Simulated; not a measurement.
**Run report: TaN, geometry relaxation (part 1 of 2)**

The run: geometry relaxation of TaN (P6₃mc, 4 atoms in the cell). Method and program: DFT PBE, scalar-relativistic, plane waves, PAW, spin-polarised.

The structure derives from an entry of the Crystallography Open Database. Figures and captions count atoms from 1; the log counts them from 0 in places.

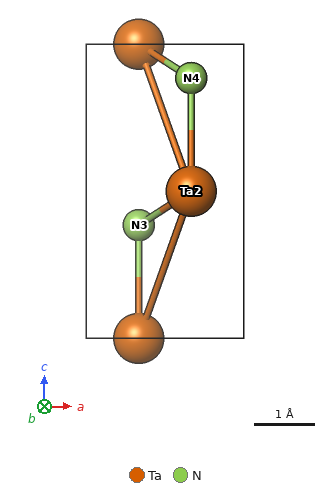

Figure 1. The starting structure (ball-and-stick view of the cell of the calculation, along the b axis; atoms are numbered from 1 in the order of the input). An atom can appear more than once, as a periodic image.

Results in brief

```tsv
quantity	value
outcome	converged
space group (tolerance 0.01 Å)	P6₃mc (186)
electrons treated	36
free energy	−20632.0185 eV
Fermi energy	21.880 eV
gap on the k-point mesh	0.07 eV
net moment of the cell	0.00 μB
integrated absolute moment	0.00 μB
pressure	109.93 GPa
final volume	39.80 Å³
largest force (length of the vector) at the end	under 0.001 eV/Å
final cell	a = 2.767 Å, b = 2.767 Å, c = 6.000 Å, α = 90.00°, β = 90.00°, γ = 120.00°
hardware	4 threads of Arm Neoverse V1, 24 GiB of memory available, shared host
wall time	93 s (CPU time 6 min)
peak memory	0.51 GiB
```

Notes

The program warns: some starting moments were not kept. Spin–orbit coupling is left out, which matters for Ta. The cell is under a pressure of 110 GPa at this level, so it is not at its equilibrium volume.

Input
```yaml
crystal:
  lattice:
    - [3.0500020364, 0.0, 0.0]
    - [-1.5250010182, 2.6413792451, 0.0]
    - [0.0, 0.0, 4.940001532]
  atoms:
    - { symbol: Ta, position: [0.3333333333, 0.6666666667, 0.0], spin: 0.05 }
    - { symbol: Ta, position: [0.6666666667, 0.3333333333, 0.5], spin: 0.05 }
    - { symbol: "N", position: [0.3333333333, 0.6666666667, 0.385] }
    - { symbol: "N", position: [0.6666666667, 0.3333333333, 0.885] }
basis:
  ecutwfc: 420
  ecutrho_ratio: 4
kpoints:
  mp_grid: { grid: [12, 12, 8] }
hamiltonian:
  xc: pbe
scf:
  occupations: { method: gaussian, width: 0.05 }
  lower_state_search: "off"
output:
  forces: true
  stress: true
  eigenvalues: true
  populations: true
magnetization:
  spin_polarized: true
relax:
  f_tol: 0.02
  max_steps: 40
  cell: { stress_tol: 0.2, fix: [volume] }
checkpoint:
  read: start.run
  write: ck
  compress: false
  write_wavefunctions: false
  write_every: 100000
```

Run as:
```bash
dft run input.yaml --threads 4 --pin off --max-ram 9216MiB --backend cpu --events-out ev --progress --plain --runs-dir out
```

What the program printed
```
Warning: checkpoint.read: spin seed differs: saved 85cbaeeaabf2…, current 0d2f6392dab1…; the loaded state replaces the seed-built initial guess (but the starting_ns of a DFT+U solve that opens without the state's occupation matrices), so the run may converge into the producing seed's basin, or, where the symmetry group that follows from this deck's starting moments and starting_ns does not hold the saved magnetisation, lose that magnetisation at its first build. Where atoms have moved since the state was saved, this difference can also decide whether moments are moved with them. A self-consistent run of this deck without the state starts from its starting moments and, under a DFT+U term, its starting_ns
Engine: dft, aarch64-unknown-linux-gnu
Pseudopotentials: kind: paw
Pseudopotential: Ta, paw, valence charge 13, recommended cutoff 420 eV (normal), Ta.paw
Pseudopotential: N, paw, valence charge 5, recommended cutoff 420 eV (normal), N.paw
Functional definition: PBE
  parameter kappa = 0.804
  parameter beta = 0.06672455060314922
  exchange = pbe_x(kappa = kappa, mu = beta*pi^2/3)
  correlation = pbe_c(beta = beta)
Crystal: 4 atoms, lattice volume = 39.798 Å³
Basis set: ecut = 420 eV, 785 PW (Γ), exchange–correlation on 48×48×72 points (8 copies of the dense FFT grid, shifted against one another)
Bands: 23, of which v1, the nominal top of the filled ones, is band 18 counted from 1 (17 counted from 0)
Symmetry: 12 space group operations
Space group: P63mc (ITA 186), of the structure as read, at distance tolerance 3.4e-5 Å
Magnetic group: BNS 186.203 (UNI 1433), of the structure as read, at distance tolerance 3.4e-5 Å
k-points: 95 of 1152 (time reversal used)
Non-local potential: Ta, projectors of the file, l = 0: 3, l = 1: 2, l = 2: 2, l = 3: 1
Non-local potential: N, projectors of the file, l = 0: 2, l = 1: 2, l = 2: 1
PAW form: soft (Blöchl's): semilocal exchange-correlation on the pseudo side does not see the compensation charge
PAW one-centre angular grid: Ta, 590 points (default); XC on 64 Gauss nodes
PAW one-centre angular grid: N, 110 points (default); XC on 64 Gauss nodes
Initial density: read from a saved state, or passed on in memory by an earlier SCF of this step, an earlier step, the calling program or the single point that the run made first
Stability of the state it starts from, as read at its close in the collinear treatment: not read negative (Ritz values of 1 − χ₀K, real part plus size of imaginary part, from 0.96 to 1.0, by its mixing steps under the symmetry group of the SCF that read it); its run was given moments
Starting moments: Σ|m| = 0.1 μB on 2 of 4 sites; this step starts from the density that it was given
Initial wavefunctions: pseudopotential atomic-orbital guess
Functional: x = pbe(κ = 0.804, μ = 0.2195149727645171), c = pbe(β = 0.06672455060314922)
iter 1 solved again at ethr=6.43e-9 eV; its pass at ethr=3.10e-3 eV (dr2=2.31e-6 eV) is discarded
SCF iter   1: F=—  HF=-20629.976244 eV  |F-HF|=—  |Δ(HF+E_count)|=         —  Δρ=1.93e-7 (↑1.93e-7 ↓1.42e-7)  dr2=1.96e-11  dr2_m=2.79e-12  M=-0.000 μB ∫|m|=0.000 μB  β_m=0.30  ethr=6.43e-9  ⟨swp⟩=4.0  Hψ=34994  notcnv=0
eigensolver tolerance schedule: the retry pair's looser diagonalisation over-reported the residual by 117808.54 of it (diagonalisation noise at 0.32 of the residual, at the tolerance the schedule requests for it); recorded, not acted on — ethr = c·dr2/N_el stays at c = 1.0e-1
preconditioner: auto → none  [insulator: Δε(μ)=0.055 eV  Ē_g=11.049 eV  σ=0.050 eV  W_gap=0.56  n_scr=10 (ndim 8)  ℏωp=26.3 eV  f_vac=0.000  D(μ)=1.09/eV (n_scr^D=2)  ε∞_Penn≈6.7]
SCF iter   2: F=-20629.976244 eV  HF=-20629.976244 eV  |F-HF|=0.00e0  |Δ(HF+E_count)|=   2.87e-9  Δρ=1.26e-7 (↑1.26e-7 ↓9.98e-8)  dr2=9.67e-12  dr2_m=1.74e-12  M=-0.000 μB ∫|m|=0.000 μB  ethr=1.00e-12  ⟨swp⟩=5.1  Hψ=13601  notcnv=0
WARN: the starting moments were not kept: the SCF closed with an absolute magnetisation of 1.4e-6 μB, where they sum to 0.1 μB in size (2 sites). That is at most 0.1 of that sum. Measured as dr2_m measures the in/out step, that magnetisation stands 3.4e-13 eV from none, at or under the dr2_threshold of 1.0e-7 eV: it is no larger than a step whose dr2_m would equal this threshold. The system may hold no moment; this SCF shows only that its start led to no more than that. This SCF took its magnetisation from a saved state (the deck's checkpoint.read, a session's seed or a resume), or from the single point or search that the run made first, and not from the starting moments. Where the run's atoms have moved since that state, how it is taken is a key of its own (checkpoint.density_extrapolation: follow_atoms, where typed, takes the whole of its magnetisation to them with its atoms, but for some exceptions; the density_extrapolation keyword of a session's seed is the same key). To be rid of a resumed run's state, run its deck in a fresh run directory. To be rid of the state of a single point that the run made first, give starting moments in the input or, where a deck that gives them still makes one, type scf.lower_state_search: off. To try another start, run it without that state.
SCF 1 converged in 2 iterations: F = -20629.976244 eV  dr2 = 9.67e-12
  greatest PAW one-centre occupation: 1.000 electrons in one spin orbital (limit 2), on the Ta atom at site 1 (counted from 0), in its partial waves of l = 0
relax step   1: F+E_penalty+E_count = -20629.97624410 eV  Δ(F+E_penalty+E_count) = +0.000e0 eV  max|allowed force component| = 2.179e0 eV/Å  Δτ_max = 0.0000 Å  P = +137.153 GPa  Ω = 39.798 Å³  fix = [volume]  reactions: volume +137.153 GPa  (2 SCF iters, dr2 threshold 1.00e-7 eV, accepted)
Initial density: handed on by an earlier stage of this run
Initial wavefunctions: those handed on with the density
iter 1 solved again at ethr=4.53e-5 eV; its pass at ethr=3.10e-3 eV (dr2=1.63e-2 eV) is discarded
SCF iter   1: F=—  HF=-20630.135437 eV  |F-HF|=—  |Δ(HF+E_count)|=         —  Δρ=4.48e-3 (↑4.45e-3 ↓4.48e-3)  dr2=1.73e-2  dr2_m=1.45e-6  M=0.000 μB ∫|m|=0.000 μB  β_m=0.30  ethr=4.53e-5  ⟨swp⟩=1.6  Hψ=22857  notcnv=0
preconditioner: auto → Kerker (q_TF=auto, 2.683 Å⁻¹)  [metal: Δε(μ)=0.016 eV  Ē_g=11.080 eV  σ=0.050 eV  W_gap=0.17  n_scr=10 (ndim 8)  ℏωp=26.3 eV  f_vac=0.000  D(μ)=2.18/eV (n_scr^D=22)]
spin=Collinear: Kerker preconditioning applied to the charge; magnetization (m = ρ↑ − ρ↓) channel mixes plain (no charge-response kernel on spin).
SCF iter   2: F=—  HF=-20630.132425 eV  |F-HF|=—  |Δ(HF+E_count)|=   3.01e-3  Δρ=3.20e-3 (↑3.18e-3 ↓3.20e-3)  dr2=9.18e-3  dr2_m=7.71e-7  M=0.000 μB ∫|m|=0.000 μB  β_m=0.65  ethr=4.53e-5  ⟨swp⟩=1.0  Hψ=4370  notcnv=0
SCF iter   3: F=—  HF=-20630.128949 eV  |F-HF|=—  |Δ(HF+E_count)|=   3.48e-3  Δρ=2.68e-4 (↑2.68e-4 ↓2.68e-4)  dr2=4.65e-5  dr2_m=5.86e-10  M=0.000 μB ∫|m|=0.000 μB  β_m=0.82  ethr=2.55e-5  ⟨swp⟩=2.0  Hψ=6192  notcnv=0
SCF iter   4: F=—  HF=-20630.128966 eV  |F-HF|=—  |Δ(HF+E_count)|=   1.67e-5  Δρ=8.24e-5 (↑8.24e-5 ↓8.24e-5)  dr2=7.44e-6  dr2_m=1.67e-11  M=0.000 μB ∫|m|=0.000 μB  β_m=0.88  ethr=1.29e-7  ⟨swp⟩=2.0  Hψ=6861  notcnv=0
SCF iter   5: F=—  HF=-20630.128965 eV  |F-HF|=—  |Δ(HF+E_count)|=   5.13e-7  Δρ=2.48e-5 (↑2.48e-5 ↓2.47e-5)  dr2=9.01e-7  dr2_m=3.98e-12  M=0.000 μB ∫|m|=0.000 μB  β_m=0.85  ethr=2.07e-8  ⟨swp⟩=2.0  Hψ=6148  notcnv=0
SCF iter   6: F=-20630.128965 eV  HF=-20630.128965 eV  |F-HF|=1.25e-8  |Δ(HF+E_count)|=   1.53e-7  Δρ=6.10e-6 (↑6.09e-6 ↓6.10e-6)  dr2=5.06e-8  dr2_m=1.34e-12  M=0.000 μB ∫|m|=0.000 μB  ethr=1.11e-9  ⟨swp⟩=5.1  Hψ=17691  notcnv=0
the starting moments were not kept: the SCF closed with an absolute magnetisation of 1.2e-6 μB, where they sum to 0.1 μB in size (2 sites). That is at most 0.1 of that sum. Measured as dr2_m measures the in/out step, that magnetisation stands 1.3e-13 eV from none, at or under the dr2_threshold of 4.0e-7 eV: it is no larger than a step whose dr2_m would equal this threshold.
SCF 2 converged in 6 iterations: F = -20630.128965 eV  dr2 = 5.06e-8
  greatest PAW one-centre occupation: 1.000 electrons in one spin orbital (limit 2), on the Ta atom at site 0 (counted from 0), in its partial waves of l = 0
relax step   2: F+E_penalty+E_count = -20630.12896525 eV  Δ(F+E_penalty+E_count) = -1.527e-1 eV  max|allowed force component| = 1.372e0 eV/Å  Δτ_max = 0.0202 Å  P = +136.719 GPa  Ω = 39.798 Å³  energy of the carried Pulay correction = +4.135e-17 eV  fix = [volume]  reactions: volume +136.719 GPa  (6 SCF iters, dr2 threshold 4.00e-7 eV, accepted)
[... from here on the SCF iterations and repeated set-up lines of each step are left out, up to the last step ...]
SCF 3 converged in 6 iterations: F = -20630.123371 eV  dr2 = 3.54e-7
relax step   3: F+E_penalty+E_count = -20630.12337059 eV  Δ(F+E_penalty+E_count) = +5.595e-3 eV  max|allowed force component| = 4.279e0 eV/Å  Δτ_max = 0.0907 Å  P = +142.342 GPa  Ω = 39.798 Å³  energy of the carried Pulay correction = -6.202e-17 eV  fix = [volume]  (6 SCF iters, dr2 threshold 4.00e-7 eV, rejected (line search))
SCF 4 converged in 8 iterations: F = -20630.299524 eV  dr2 = 5.82e-10
relax step   4: F+E_penalty+E_count = -20630.29952445 eV  Δ(F+E_penalty+E_count) = -1.706e-1 eV  max|allowed force component| = 7.688e-1 eV/Å  Δτ_max = 0.0264 Å  P = +137.080 GPa  Ω = 39.798 Å³  fix = [volume]  reactions: volume +137.080 GPa  (8 SCF iters, accepted)
SCF 5 converged in 6 iterations: F = -20630.589381 eV  dr2 = 4.65e-8
relax step   5: F+E_penalty+E_count = -20630.58938095 eV  Δ(F+E_penalty+E_count) = -2.899e-1 eV  max|allowed force component| = 4.237e-1 eV/Å  Δτ_max = 0.0383 Å  P = +136.724 GPa  Ω = 39.798 Å³  energy of the carried Pulay correction = +3.721e-16 eV  fix = [volume]  reactions: volume +136.724 GPa  (6 SCF iters, dr2 threshold 4.00e-7 eV, accepted)
SCF 6 converged in 8 iterations: F = -20631.020049 eV  dr2 = 1.61e-11
relax step   6: F+E_penalty+E_count = -20631.02004931 eV  Δ(F+E_penalty+E_count) = -4.307e-1 eV  max|allowed force component| = 1.276e0 eV/Å  Δτ_max = 0.0375 Å  P = +133.393 GPa  Ω = 39.798 Å³  energy of the carried Pulay correction = -2.067e-17 eV  fix = [volume]  reactions: volume +133.393 GPa  (8 SCF iters, dr2 threshold 4.00e-7 eV, accepted)
SCF 7 converged in 8 iterations: F = -20631.542502 eV  dr2 = 9.13e-11
relax step   7: F+E_penalty+E_count = -20631.54250176 eV  Δ(F+E_penalty+E_count) = -5.225e-1 eV  max|allowed force component| = 1.038e0 eV/Å  Δτ_max = 0.0318 Å  P = +125.406 GPa  Ω = 39.798 Å³  energy of the carried Pulay correction = -2.067e-17 eV  fix = [volume]  reactions: volume +125.406 GPa  (8 SCF iters, dr2 threshold 4.00e-7 eV, accepted)
SCF 8 converged in 8 iterations: F = -20631.878100 eV  dr2 = 1.10e-10
relax step   8: F+E_penalty+E_count = -20631.87809981 eV  Δ(F+E_penalty+E_count) = -3.356e-1 eV  max|allowed force component| = 4.215e-1 eV/Å  Δτ_max = 0.0245 Å  P = +115.355 GPa  Ω = 39.798 Å³  fix = [volume]  reactions: volume +115.355 GPa  (8 SCF iters, dr2 threshold 4.00e-7 eV, accepted)
SCF 9 converged in 7 iterations: F = -20631.932691 eV  dr2 = 6.74e-10
relax step   9: F+E_penalty+E_count = -20631.93269053 eV  Δ(F+E_penalty+E_count) = -5.459e-2 eV  max|allowed force component| = 4.977e-2 eV/Å  Δτ_max = 0.0111 Å  P = +109.151 GPa  Ω = 39.798 Å³  energy of the carried Pulay correction = -6.202e-17 eV  fix = [volume]  reactions: volume +109.151 GPa  (7 SCF iters, dr2 threshold 4.00e-7 eV, accepted)
SCF 10 converged in 5 iterations: F = -20631.931430 eV  dr2 = 3.81e-8
relax step  10: F+E_penalty+E_count = -20631.93142994 eV  Δ(F+E_penalty+E_count) = +1.261e-3 eV  max|allowed force component| = 2.861e-1 eV/Å  Δτ_max = 0.0034 Å  P = +109.529 GPa  Ω = 39.798 Å³  energy of the carried Pulay correction = -2.067e-17 eV  fix = [volume]  (5 SCF iters, dr2 threshold 4.00e-7 eV, rejected (line search))
SCF 11 converged in 6 iterations: F = -20631.932933 eV  dr2 = 1.62e-10
relax step  11: F+E_penalty+E_count = -20631.93293259 eV  Δ(F+E_penalty+E_count) = -2.421e-4 eV  max|allowed force component| = 1.076e-2 eV/Å  Δτ_max = 0.0006 Å  P = +109.310 GPa  Ω = 39.798 Å³  energy of the carried Pulay correction = -6.202e-17 eV  fix = [volume]  reactions: volume +109.310 GPa  (6 SCF iters, accepted)
SCF 12 converged in 4 iterations: F = -20631.933095 eV  dr2 = 1.35e-7
relax step  12: F+E_penalty+E_count = -20631.93309514 eV  Δ(F+E_penalty+E_count) = -1.625e-4 eV  max|allowed force component| = 8.146e-4 eV/Å  Δτ_max = 0.0008 Å  P = +109.635 GPa  Ω = 39.798 Å³  energy of the carried Pulay correction = +4.135e-17 eV  fix = [volume]  reactions: volume +109.635 GPa  (4 SCF iters, dr2 threshold 4.00e-7 eV, accepted)
SCF 13 converged in 6 iterations: F = -20632.014578 eV  dr2 = 5.26e-10
relax step  13: F+E_penalty+E_count = -20632.01457841 eV  Δ(F+E_penalty+E_count) = -8.148e-2 eV  max|allowed force component| = 1.704e-2 eV/Å  Δτ_max = 0.0000 Å  P = +111.360 GPa  Ω = 39.798 Å³  fix = [volume]  reactions: volume +111.360 GPa  stress off target by 3.25e0 GPa on what of the cell is left free  SCF on the basis re-selected at this cell (its energy is not comparable with the rows above)  (6 SCF iters)
SCF 14 converged in 5 iterations: F = -20632.018410 eV  dr2 = 2.75e-8
relax step  14: F+E_penalty+E_count = -20632.01840997 eV  Δ(F+E_penalty+E_count) = -3.832e-3 eV  max|allowed force component| = 5.355e-3 eV/Å  Δτ_max = 0.0029 Å  P = +110.016 GPa  Ω = 39.798 Å³  energy of the carried Pulay correction = +6.503e-6 eV  fix = [volume]  reactions: volume +110.016 GPa  (5 SCF iters, dr2 threshold 4.00e-7 eV, accepted)
SCF 15 converged in 4 iterations: F = -20632.018418 eV  dr2 = 1.14e-10
relax step  15: F+E_penalty+E_count = -20632.01841806 eV  Δ(F+E_penalty+E_count) = -8.088e-6 eV  max|allowed force component| = 5.344e-3 eV/Å  Δτ_max = 0.0000 Å  P = +110.018 GPa  Ω = 39.798 Å³  fix = [volume]  reactions: volume +110.018 GPa  stress off target by 2.25e-1 GPa on what of the cell is left free  SCF on the basis re-selected at this cell (its energy is not comparable with the rows above)  (4 SCF iters)
SCF 16 converged in 4 iterations: F = -20632.018433 eV  dr2 = 3.61e-9
relax step  16: F+E_penalty+E_count = -20632.01843286 eV  Δ(F+E_penalty+E_count) = -1.480e-5 eV  max|allowed force component| = 1.485e-4 eV/Å  Δτ_max = 0.0001 Å  P = +109.933 GPa  Ω = 39.798 Å³  energy of the carried Pulay correction = +4.799e-7 eV  fix = [volume]  reactions: volume +109.933 GPa  (4 SCF iters, dr2 threshold 1.27e-7 eV, accepted)
iter 1 solved again at ethr=3.00e-8 eV; its pass at ethr=3.10e-3 eV (dr2=1.08e-5 eV) is discarded
SCF iter   1: F=—  HF=-20632.018454 eV  |F-HF|=—  |Δ(HF+E_count)|=         —  Δρ=3.39e-6 (↑3.33e-6 ↓3.39e-6)  dr2=4.29e-9  dr2_m=7.92e-12  M=0.000 μB ∫|m|=0.000 μB  β_m=0.30  ethr=3.00e-8  ⟨swp⟩=3.8  Hψ=32757  notcnv=0
SCF iter   2: F=—  HF=-20632.018454 eV  |F-HF|=—  |Δ(HF+E_count)|=   7.61e-7  Δρ=2.40e-6 (↑2.35e-6 ↓2.40e-6)  dr2=1.96e-9  dr2_m=4.30e-12  M=0.000 μB ∫|m|=0.000 μB  β_m=0.57  ethr=1.19e-11  ⟨swp⟩=2.9  Hψ=8367  notcnv=0
SCF iter   3: F=-20632.018454 eV  HF=-20632.018454 eV  |F-HF|=4.26e-10  |Δ(HF+E_count)|=   1.84e-9  Δρ=6.62e-7 (↑6.60e-7 ↓6.62e-7)  dr2=6.06e-10  dr2_m=2.52e-13  M=0.000 μB ∫|m|=0.000 μB  ethr=1.78e-12  ⟨swp⟩=3.7  Hψ=16974  notcnv=0
the starting moments were not kept: the SCF closed with an absolute magnetisation of 3.0e-7 μB, where they sum to 0.1 μB in size (2 sites). That is at most 0.1 of that sum. Measured as dr2_m measures the in/out step, that magnetisation stands 9.6e-15 eV from none, at or under the dr2_threshold of 6.4e-10 eV: it is no larger than a step whose dr2_m would equal this threshold.
SCF 17 converged in 3 iterations: F = -20632.018454 eV  dr2 = 6.06e-10
relax step  17: F+E_penalty+E_count = -20632.01845426 eV  Δ(F+E_penalty+E_count) = -2.141e-5 eV  max|allowed force component| = 1.462e-4 eV/Å  Δτ_max = 0.0000 Å  P = +109.934 GPa  Ω = 39.798 Å³  fix = [volume]  reactions: volume +109.934 GPa  stress off target by 1.65e-3 GPa on what of the cell is left free  SCF on the basis re-selected at this cell (its energy is not comparable with the rows above)  (3 SCF iters)
```

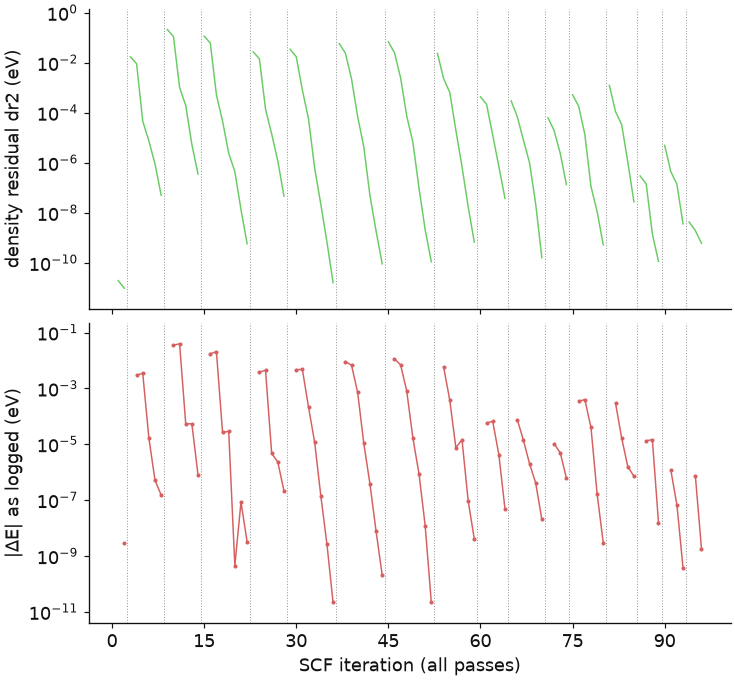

Figure 2. Convergence of the self-consistent field: density residual dr2 and size of the energy change against the SCF iteration. The dotted lines part the SCF passes of the relaxation: geometry steps, rejected trials and re-solves on a re-selected basis. The 17 passes take 2 to 8 iterations each, 96 in all.
